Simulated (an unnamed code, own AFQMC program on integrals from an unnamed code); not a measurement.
# CHB (singlet): AFQMC on the coupled-cluster ladder at angle C2–B1–H3 = 87.8°, 6-31G

How near does AFQMC come to the top of the ladder for CHB (singlet)?

Program: unnamed code, Gaussian basis, and an in-house AFQMC program on its integrals; all values are calculated. Level of theory: 6-31G, frozen cores. These are calculated values, not measurements.

To be run: Full CI; PBE (unrestricted); r2SCAN (unrestricted); PBE0 (unrestricted); B3LYP (unrestricted); CCSD(T) on RHF; wB97M-V (unrestricted); B2PLYP (unrestricted); Full CI; CCSDT(Q) on RHF; CCSDTQ on RHF; Phaseless AFQMC, CISD trial on RHF; UHF; CCSD(T) on UHF; Full CI in the symmetry of the determinant; CCSDT(Q) on UHF; CCSDTQ on UHF; Phaseless AFQMC, CISD trial on UHF; Phaseless AFQMC, single-determinant trial on UHF.

12 further runs of the same task are left out: 12 that didn't finish.

### 1 What is computed

The geometry derives from a PBE0/def2-TZVP stationary point (not a proven minimum). One angle is set to the value named; bond lengths are kept.

3 atoms, charge 0, spin multiplicity 1.

Atoms are counted from 1 here; the program's logs count them from 0.

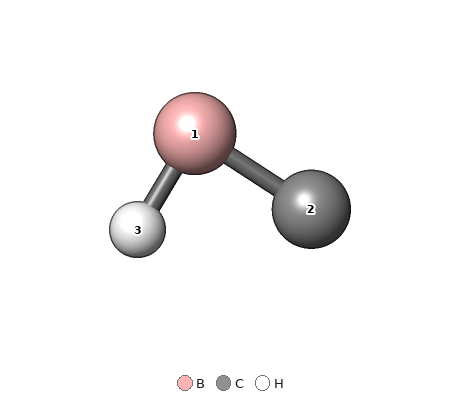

The geometry (boron pink, carbon grey, hydrogen white); atoms are numbered from 1 in the order of the file.

### 2 Full CI

in.yaml reads:

```yaml
crystal:
  periodic: [false, false, false]
  atoms:
    - {symbol: B, position_ang: [-0.567621, 0.000000, 0.477185]}
    - {symbol: C, position_ang: [0.487379, 0.000000, -0.538064]}
    - {symbol: H, position_ang: [0.280565, 0.000000, 1.293413]}
basis:
  gaussian: {orbitals: 6-31G}
correlation: {method: fci, electrons: outside_noble_gas}
```

Started as:

```
dft run in.yaml --threads 1 --pin off --events-out ev --progress --plain --max-ram 16896MiB --backend cuda --devices 0, --max-vram 18GiB
```

The program printed, cut to the lines that bear on the results:

```text
Functional definition: HF
  name "HF"
  cite "Fock, Z. Phys. 61, 126 (1930) doi:10.1007/BF01340294"
  parent pbe
[...]
461 factors; integrals over basis functions are off by at most 9.9e-8 eV
[...]
mean field -1708.76740951 eV, -62.7960440553 hartree, gradient 3.1e-6 eV, S^2 0.000000; 7 other end points of the search recorded, 0 dependent functions left out; unrestricted orbitals would lower it
[...]
determinant -1708.76740951 eV, -62.7960440553 hartree, with singles and doubles -1713.81687899 eV, -62.9816086362 hartree
determinant -1708.32334846 eV, -62.7797251128 hartree, with singles and doubles -1712.47711294 eV, -62.9323731418 hartree
unrestricted determinant -1710.74601820 eV, -62.8687565837 hartree, S^2 1.3074
2 core orbitals not correlated: weight in the atoms' cores, before any rotation towards them, 1.000 or more for the frozen orbitals, at most 0.000 for the correlated occupied ones
reference -1708.76740951 eV, -62.7960440553 hartree; 4, 4 occupied and 14, 14 virtual orbitals, 461 factors
state -1714.26896612 eV, -62.9982225318 hartree
Total energy: -1714.26896612 eV, -62.9982225318 hartree
```

It took 10 s on 1 × NVIDIA H100 80GB HBM3 with 1 thread of AMD EPYC 7R13 (Zen 3), shared host; peak host memory 1.5 GiB.

From the report: 4,682,448 determinants, symmetry A'.

### 3 PBE (unrestricted)

in.yaml, as its differences from that of step 2:

```diff
@@ -8,2 +8,4 @@
   gaussian: {orbitals: 6-31G}
-correlation: {method: fci, electrons: outside_noble_gas}
+magnetization: {spin_polarized: true, initial_magnetization: 0}
+hamiltonian: {xc: {name: PBE}}
+output: {orbitals: {seedname: orbitals}}
```

Started as:

```
dft run in.yaml --threads 1 --pin off --events-out ev --progress --plain --max-ram 5632MiB --backend cpu
```

The program printed, cut to the lines that bear on the results:

```text
Functional definition: PBE
  name "PBE"
  cite "Perdew, Burke & Ernzerhof, Phys. Rev. Lett. 77, 3865 (1996) doi:10.1103/PhysRevLett.77.3865"
  parent pbe
[...]
285 factors; integrals over basis functions are off by at most 2.5e-4 eV
[...]
mean field -1718.84212916 eV, -63.1662831737 hartree, gradient 4.6e-6 eV, S^2 0.905056; 17 other end points of the search recorded, 0 dependent functions left out
reference -1718.84215047 eV, -63.1662839568 hartree; 6, 6 occupied and 14, 14 virtual orbitals, 285 factors
Total energy: -1718.84215047 eV, -63.1662839568 hartree
```

Run time: 2 s. Hardware: 1 thread of AMD EPYC 7R13 (Zen 3), shared host; peak memory 1.5 GiB.

From the report: ⟨S²⟩ of the determinant 0.905 (pure singlet: 0.00). The determinant is far from a pure spin state, so its energy mixes those of several spin states (harmless only where they are near-degenerate, as at dissociation).

### 4 r2SCAN (unrestricted)

in.yaml, as its differences from that of step 3:

```diff
@@ -9,3 +9,2 @@
 magnetization: {spin_polarized: true, initial_magnetization: 0}
-hamiltonian: {xc: {name: PBE}}
-output: {orbitals: {seedname: orbitals}}
+hamiltonian: {xc: {name: r2SCAN}}
```

Same command.

The program printed, cut to the lines that bear on the results:

```text
Functional definition: r2SCAN
  name "r2SCAN"
  cite "Furness, Kaplan, Ning, Perdew & Sun, J. Phys. Chem. Lett. 11, 8208 (2020) doi:10.1021/acs.jpclett.0c02405"
  cite "Furness, Kaplan, Ning, Perdew & Sun, J. Phys. Chem. Lett. 11, 9248 (2020) doi:10.1021/acs.jpclett.0c03077"
  parent r2scan
[...]
285 factors; integrals over basis functions are off by at most 2.5e-4 eV
[...]
mean field -1720.21436901 eV, -63.2167120581 hartree, gradient 3.6e-6 eV, S^2 1.036992; 17 other end points of the search recorded, 0 dependent functions left out
reference -1720.21437447 eV, -63.2167122587 hartree; 6, 6 occupied and 14, 14 virtual orbitals, 285 factors
Total energy: -1720.21437447 eV, -63.2167122587 hartree
```

Wall time 4.5 s (1 thread of AMD EPYC 7R13 (Zen 3), shared host); peak memory 1.5 GiB.

From the report: ⟨S²⟩ of the determinant 1.037 (pure singlet: 0.00). The determinant is far from a pure spin state, so its energy mixes those of several spin states (harmless only where they are near-degenerate, as at dissociation).

### 5 PBE0 (unrestricted)

in.yaml, as its differences from that of step 4:

```diff
@@ -9,2 +9,3 @@
 magnetization: {spin_polarized: true, initial_magnetization: 0}
-hamiltonian: {xc: {name: r2SCAN}}
+hamiltonian: {xc: {name: PBE0}}
+output: {orbitals: {seedname: orbitals}}
```

Same command.

The program printed, cut to the lines that bear on the results:

```text
Functional definition: PBE0
  name "PBE0"
  cite "Adamo & Barone, J. Chem. Phys. 110, 6158 (1999) doi:10.1063/1.478522"
  cite "Perdew, Burke & Ernzerhof, Phys. Rev. Lett. 77, 3865 (1996) doi:10.1103/PhysRevLett.77.3865"
  parent pbe
[...]
285 factors; integrals over basis functions are off by at most 2.5e-4 eV
[...]
mean field -1718.85699675 eV, -63.1668295473 hartree, gradient 6.6e-6 eV, S^2 1.079616; 11 other end points of the search recorded, 0 dependent functions left out
reference -1718.85701323 eV, -63.1668301530 hartree; 6, 6 occupied and 14, 14 virtual orbitals, 285 factors
Total energy: -1718.85701323 eV, -63.1668301530 hartree
```

It took 1.6 s on 1 thread of AMD EPYC 7R13 (Zen 3), shared host; peak memory 1.5 GiB.

From the report: ⟨S²⟩ of the determinant 1.080 (pure singlet: 0.00). The determinant is far from a pure spin state, so its energy mixes those of several spin states (harmless only where they are near-degenerate, as at dissociation).

### 6 B3LYP (unrestricted)

in.yaml, as its differences from that of step 5:

```diff
@@ -9,3 +9,2 @@
 magnetization: {spin_polarized: true, initial_magnetization: 0}
-hamiltonian: {xc: {name: PBE0}}
-output: {orbitals: {seedname: orbitals}}
+hamiltonian: {xc: {name: B3LYP}}
```

Same command.

The program printed, cut to the lines that bear on the results:

```text
Functional definition: B3LYP
  name "B3LYP"
  cite "Stephens, Devlin, Chabalowski & Frisch, J. Phys. Chem. 98, 11623 (1994) doi:10.1021/j100096a001"
  cite "Becke, Phys. Rev. A 38, 3098 (1988) doi:10.1103/PhysRevA.38.3098"
  cite "Lee, Yang & Parr, Phys. Rev. B 37, 785 (1988) doi:10.1103/PhysRevB.37.785"
  cite "Vosko, Wilk & Nusair, Can. J. Phys. 58, 1200 (1980) doi:10.1139/p80-159"
[...]
285 factors; integrals over basis functions are off by at most 2.5e-4 eV
[...]
mean field -1721.45404205 eV, -63.2622692020 hartree, gradient 4.8e-6 eV, S^2 1.031717; 12 other end points of the search recorded, 0 dependent functions left out
reference -1721.45421203 eV, -63.2622754485 hartree; 6, 6 occupied and 14, 14 virtual orbitals, 285 factors
Total energy: -1721.45421203 eV, -63.2622754485 hartree
```

Wall time 1.8 s (1 thread of AMD EPYC 7R13 (Zen 3), shared host); peak memory 1.5 GiB.

From the report: ⟨S²⟩ of the determinant 1.032 (pure singlet: 0.00). The determinant is far from a pure spin state, so its energy mixes those of several spin states (harmless only where they are near-degenerate, as at dissociation).

### 7 CCSD(T) on RHF

in.yaml, as its differences from that of step 6:

```diff
@@ -8,3 +8,3 @@
   gaussian: {orbitals: 6-31G}
-magnetization: {spin_polarized: true, initial_magnetization: 0}
-hamiltonian: {xc: {name: B3LYP}}
+magnetization: {spin_polarized: false}
+correlation: {method: ccsd_t, electrons: outside_noble_gas, hamiltonian_folder: ham}
```

Started as:

```
dft run in.yaml --threads 1 --pin off --events-out ev --progress --plain --max-ram 16896MiB --backend cuda --devices 0, --max-vram 18GiB
```

The program printed, cut to the lines that bear on the results:

```text
Functional definition: HF
  name "HF"
  cite "Fock, Z. Phys. 61, 126 (1930) doi:10.1007/BF01340294"
  parent pbe
[...]
285 factors; integrals over basis functions are off by at most 2.5e-4 eV
[...]
mean field -1708.76734022 eV, -62.7960415090 hartree, gradient 3.1e-6 eV, S^2 0.000000; 8 other end points of the search recorded, 0 dependent functions left out; unrestricted orbitals would lower it
[...]
reference -1708.76734022 eV, -62.7960415090 hartree; 4, 4 occupied and 14, 14 virtual orbitals, 285 factors
second order -4.09067881 eV of doubles, -0.00000000 eV of singles
cycle   1  -5.04251858 eV  change    6.9e-3 eV  update   7.7e-3
[...]
cycle  12  -5.04844694 eV  change   -1.4e-6 eV  update   2.6e-6
perturbative correction -0.46366209 eV, -0.0170392676 hartree
Total energy: -1714.27944926 eV, -62.9986077798 hartree
```

It took 13 s on 1 × NVIDIA H100 80GB HBM3 with 1 thread of AMD EPYC 7R13 (Zen 3), shared host; peak host memory 1.5 GiB.

From the report: correlation -5.5121 eV; T1 0.112; largest double amplitude 0.22.

This run also writes the integrals to the folder ham.

### 8 wB97M-V (unrestricted)

in.yaml, as its differences from that of step 7:

```diff
@@ -8,3 +8,4 @@
   gaussian: {orbitals: 6-31G}
-magnetization: {spin_polarized: false}
-correlation: {method: ccsd_t, electrons: outside_noble_gas, hamiltonian_folder: ham}
+magnetization: {spin_polarized: true, initial_magnetization: 0}
+hamiltonian: {xc: {name: wB97M-V}}
+output: {orbitals: {seedname: orbitals}}
```

Started as:

```
dft run in.yaml --threads 1 --pin off --events-out ev --progress --plain --max-ram 5632MiB --backend cpu
```

The program printed, cut to the lines that bear on the results:

```text
Functional definition: wB97M-V
  name "wB97M-V"
  cite "Mardirossian & Head-Gordon, J. Chem. Phys. 144, 214110 (2016) doi:10.1063/1.4952647"
  cite "Becke, J. Chem. Phys. 107, 8554 (1997) doi:10.1063/1.475007"
  cite "Vydrov & Van Voorhis, J. Chem. Phys. 133, 244103 (2010) doi:10.1063/1.3521275"
  # Of w^i u^j: cxij and so on, Table III.
[...]
  gx(w, u) = 1 - cx + cx01*u + cx10*w
[...]
285 factors; integrals over basis functions are off by at most 2.5e-4 eV
91 factors; integrals over basis functions are off by at most 3.8e-6 eV
[...]
mean field -1720.19853901 eV, -63.2161303161 hartree, gradient 7.2e-6 eV, S^2 1.038350; 10 other end points of the search recorded, 0 dependent functions left out
reference -1720.19856032 eV, -63.2161310994 hartree; 6, 6 occupied and 14, 14 virtual orbitals, 285 factors
Total energy: -1720.19856032 eV, -63.2161310994 hartree
```

It took 5.5 s on 1 thread of AMD EPYC 7R13 (Zen 3), shared host; peak memory 1.5 GiB.

From the report: ⟨S²⟩ of the determinant 1.038 (pure singlet: 0.00). The determinant is far from a pure spin state, so its energy mixes those of several spin states (harmless only where they are near-degenerate, as at dissociation).

### 9 B2PLYP (unrestricted)

in.yaml, as its differences from that of step 8:

```diff
@@ -9,3 +9,3 @@
 magnetization: {spin_polarized: true, initial_magnetization: 0}
-hamiltonian: {xc: {name: wB97M-V}}
-output: {orbitals: {seedname: orbitals}}
+hamiltonian: {xc: {name: B2PLYP}}
+correlation: {electrons: outside_noble_gas}
```

The command is unchanged.

The program printed, cut to the lines that bear on the results:

```text
Functional definition: B2PLYP
  name "B2PLYP"
  cite "Grimme, J. Chem. Phys. 124, 034108 (2006) doi:10.1063/1.2148954"
  cite "Becke, Phys. Rev. A 38, 3098 (1988) doi:10.1103/PhysRevA.38.3098"
  cite "Lee, Yang & Parr, Phys. Rev. B 37, 785 (1988) doi:10.1103/PhysRevB.37.785"
[...]
285 factors; integrals over basis functions are off by at most 2.5e-4 eV
[...]
mean field -1717.71109845 eV, -63.1247185615 hartree, gradient 1.5e-6 eV, S^2 1.158213; 7 other end points of the search recorded, 0 dependent functions left out
2 core orbitals not correlated: weight in the atoms' cores, before any rotation towards them, 1.000 or more for the frozen orbitals, at most 0.000 for the correlated occupied ones
reference -1717.71120794 eV, -63.1247225853 hartree; 4, 4 occupied and 14, 14 virtual orbitals, 285 factors
second order -3.37529447 eV of doubles, -0.00000000 eV of singles
Total energy: -1718.62253745 eV, -63.1582133270 hartree
```

Wall time 1.4 s (1 thread of AMD EPYC 7R13 (Zen 3), shared host); peak memory 1.5 GiB.

From the report: ⟨S²⟩ of the determinant 1.158 (pure singlet: 0.00). The determinant is far from a pure spin state, so its energy mixes those of several spin states (harmless only where they are near-degenerate, as at dissociation).

### 10 Full CI

in.yaml reads:

```yaml
hamiltonian:
  integrals:
    folder: ../ham
correlation: {method: fci}
```

Started as:

```
dft run in.yaml --threads 1 --pin off --events-out ev --progress --plain --max-ram 16896MiB --backend cuda --devices 0, --max-vram 18GiB
```

The program printed:

```text
Functional definition: HF
  name "HF"
  cite "Fock, Z. Phys. 61, 126 (1930) doi:10.1007/BF01340294"
  parent pbe
  exchange = exact_x
  correlation = 0
reference -1708.76734022 eV, -62.7960415090 hartree; 4, 4 occupied and 14, 14 virtual orbitals, 285 factors
state -1714.26888938 eV, -62.9982197115 hartree
Total energy: -1714.26888938 eV, -62.9982197115 hartree
```

Run time: 12 s. Hardware: 1 × NVIDIA H100 80GB HBM3 with 1 thread of AMD EPYC 7R13 (Zen 3), shared host; peak host memory 1.5 GiB.

From the report: 4,682,448 determinants.

### 11 CCSDT(Q) on RHF

in.yaml reads:

```yaml
crystal:
  periodic: [false, false, false]
  atoms:
    - {symbol: B, position_ang: [-0.567621, 0.000000, 0.477185]}
    - {symbol: C, position_ang: [0.487379, 0.000000, -0.538064]}
    - {symbol: H, position_ang: [0.280565, 0.000000, 1.293413]}
basis:
  gaussian: {orbitals: 6-31G}
magnetization: {spin_polarized: false}
correlation: {method: ccsdt_q, electrons: outside_noble_gas}
```

Launched as before.

The program printed, cut to the lines that bear on the results:

```text
Functional definition: HF
  name "HF"
  cite "Fock, Z. Phys. 61, 126 (1930) doi:10.1007/BF01340294"
  parent pbe
[...]
461 factors; integrals over basis functions are off by at most 9.9e-8 eV
[...]
mean field -1708.76740951 eV, -62.7960440553 hartree, gradient 3.1e-6 eV, S^2 0.000000; 8 other end points of the search recorded, 0 dependent functions left out; unrestricted orbitals would lower it
[...]
reference -1708.76740951 eV, -62.7960440553 hartree; 4, 4 occupied and 14, 14 virtual orbitals, 461 factors
second order -4.09071523 eV of doubles, -0.00000000 eV of singles
cycle   1  -4.24528177 eV  change   -1.5e-1 eV  update   1.7e-1
[...]
cycle  26  -5.46824888 eV  change   -7.8e-8 eV  update   2.0e-7
perturbative correction -0.05815699 eV, -0.0021372301 hartree
Total energy: -1714.29381538 eV, -62.9991357253 hartree
```

Wall time 12 s (1 × NVIDIA H100 80GB HBM3 with 1 thread of AMD EPYC 7R13 (Zen 3), shared host); peak host memory 1.5 GiB.

From the report: correlation -5.5264 eV; T1 0.119; largest double amplitude 0.29.

### 12 CCSDTQ on RHF

in.yaml, as its differences from that of step 11:

```diff
@@ -9,2 +9,2 @@
 magnetization: {spin_polarized: false}
-correlation: {method: ccsdt_q, electrons: outside_noble_gas}
+correlation: {method: ccsdtq, electrons: outside_noble_gas}
```

The command is unchanged.

The program printed, cut to the lines that bear on the results:

```text
Functional definition: HF
  name "HF"
  cite "Fock, Z. Phys. 61, 126 (1930) doi:10.1007/BF01340294"
  parent pbe
[...]
461 factors; integrals over basis functions are off by at most 9.9e-8 eV
[...]
mean field -1708.76740951 eV, -62.7960440553 hartree, gradient 3.1e-6 eV, S^2 0.000000; 8 other end points of the search recorded, 0 dependent functions left out; unrestricted orbitals would lower it
[...]
2 core orbitals not correlated: weight in the atoms' cores, before any rotation towards them, 1.000 or more for the frozen orbitals, at most 0.000 for the correlated occupied ones
reference -1708.76740951 eV, -62.7960440553 hartree; 4, 4 occupied and 14, 14 virtual orbitals, 461 factors
second order -4.09071523 eV of doubles, -0.00000000 eV of singles
cycle   1  -4.24528211 eV  change   -1.5e-1 eV  update   1.7e-1
[...]
cycle  27  -5.49587463 eV  change    1.8e-7 eV  update   4.3e-7
Total energy: -1714.26328414 eV, -62.9980137228 hartree
```

Run time: 13 s. Hardware: 1 × NVIDIA H100 80GB HBM3 with 1 thread of AMD EPYC 7R13 (Zen 3), shared host; peak host memory 1.5 GiB.

From the report: correlation -5.4959 eV; T1 0.117; largest double amplitude 0.29.

### 13 Phaseless AFQMC, CISD trial on RHF

It reads the integrals that the CCSD(T) run on this determinant wrote.

Started as:

```
afqmc ham --method phaseless --trial cisd --walkers 4000 --populations 20 --least-time 60 --time-step 0.005 --steps-per-block 50 --equilibration-blocks 28 --max-blocks 4000 --target-error 0.00017 --factor-cut 1e-05 --seed 3837 --release-times 0.24,0.51,0.99,1.62,2.4 --release-step 0.03 --release-every 3 --taylor-order 6
```

The program printed:

```text
orbitals 18  electrons 4 4  factors 118 of 285
reference energy -62.79604151 Eh
CCSD correlation -0.18552671 Eh in 15 cycles, weight of the determinant in the CISD state 0.7060
energy of the start -62.981580 Eh
 block  time / (1/Eh)  mean weight  energy / Eh
     1     0.250  0.9999  -62.979895
     2     0.500  1.0001  -62.981253
     3     0.750  1.0000  -62.983684
     4     1.000  1.0002  -62.984773
     5     1.250  1.0001  -62.986613
     6     1.500  0.9999  -62.987448
     7     1.750  1.0000  -62.988906
     8     2.000  0.9999  -62.990422
     9     2.250  0.9999  -62.991708
    10     2.500  0.9999  -62.991741
    11     2.750  0.9999  -62.991841
    16     4.000  1.0001  -62.991579
    21     5.250  1.0001  -62.993521
    26     6.500  1.0001  -62.994681
    31     7.750  1.0000  -62.994857
    36     9.000  0.9998  -62.993444
    41    10.250  1.0001  -62.993360
    46    11.500  0.9999  -62.993084
    51    12.750  0.9999  -62.994542
    56    14.000  1.0000  -62.993569
    61    15.250  1.0002  -62.995507
    66    16.500  0.9997  -62.993362
    71    17.750  1.0001  -62.992862
    76    19.000  1.0002  -62.991791
    81    20.250  0.9999  -62.993312
    86    21.500  0.9999  -62.995533
    91    22.750  1.0002  -62.994259
    96    24.000  1.0000  -62.991245
   101    25.250  1.0003  -62.994311
   106    26.500  1.0002  -62.993694
   111    27.750  1.0000  -62.992782
   116    29.000  0.9999  -62.990582
   121    30.250  1.0002  -62.995182
   126    31.500  1.0000  -62.996397
   131    32.750  1.0001  -62.994344
   136    34.000  1.0000  -62.992518
   141    35.250  1.0002  -62.990893
   146    36.500  0.9998  -62.993327
   151    37.750  1.0000  -62.994630
   156    39.000  1.0003  -62.991665
   161    40.250  1.0001  -62.993141
   166    41.500  1.0000  -62.992770
   171    42.750  1.0000  -62.992547
   176    44.000  1.0002  -62.992341
   181    45.250  1.0000  -62.995383
   186    46.500  1.0002  -62.994754
   191    47.750  1.0001  -62.995537
   196    49.000  1.0003  -62.993605
   201    50.250  1.0001  -62.991797
   206    51.500  1.0001  -62.991167
   211    52.750  1.0001  -62.994414
   216    54.000  1.0003  -62.994024
   221    55.250  1.0000  -62.992436
   226    56.500  1.0000  -62.993187
   231    57.750  0.9998  -62.992848
   236    59.000  1.0001  -62.993857
error from the spread of 20 populations
released: time / (1/Eh)  energy / Eh  error  mean overlap
  0.24  -62.994248  0.000135  1.0006
  0.51  -62.995000  0.000157  0.9998
  0.99  -62.995883  0.000126  0.9980
  1.62  -62.996534  0.000187  0.9981
  2.40  -62.996779  0.000170  1.0034
energy -62.993508 +/- 0.000161 Eh
```

Energy -1714.1407 ± 0.0044 eV. Caveats: constraint bias not in the error.

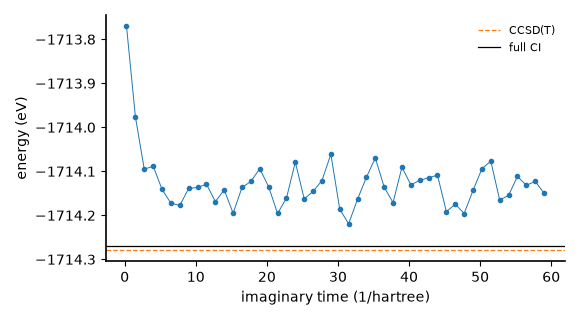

Block energies along the walk.

### 14 UHF

in.yaml, as its differences from that of step 12:

```diff
@@ -8,3 +8,4 @@
   gaussian: {orbitals: 6-31G}
-magnetization: {spin_polarized: false}
-correlation: {method: ccsdtq, electrons: outside_noble_gas}
+magnetization: {spin_polarized: true, initial_magnetization: 0}
+hamiltonian: {xc: hf}
+output: {orbitals: {seedname: orbitals}}
```

Started as:

```
dft run in.yaml --threads 1 --pin off --events-out ev --progress --plain --max-ram 16896MiB --backend cuda --devices 0, --max-vram 18GiB
```

The program printed, cut to the lines that bear on the results:

```text
Functional definition: HF
  name "HF"
  cite "Fock, Z. Phys. 61, 126 (1930) doi:10.1007/BF01340294"
  parent pbe
[...]
285 factors; integrals over basis functions are off by at most 2.5e-4 eV
[...]
mean field -1710.74595736 eV, -62.8687543477 hartree, gradient 1.8e-5 eV, S^2 1.307361; 6 other end points of the search recorded, 0 dependent functions left out
reference -1710.74595736 eV, -62.8687543477 hartree; 6, 6 occupied and 14, 14 virtual orbitals, 285 factors
Total energy: -1710.74595736 eV, -62.8687543477 hartree
```

Run time: 4.6 s. Hardware: 1 × NVIDIA H100 80GB HBM3 with 1 thread of AMD EPYC 7R13 (Zen 3), shared host; peak host memory 1.5 GiB.

From the report: ⟨S²⟩ of the determinant 1.307 (pure singlet: 0.00). The determinant is far from a pure spin state, so its energy mixes those of several spin states (harmless only where they are near-degenerate, as at dissociation).

(Part 1 of 2 ends here.)
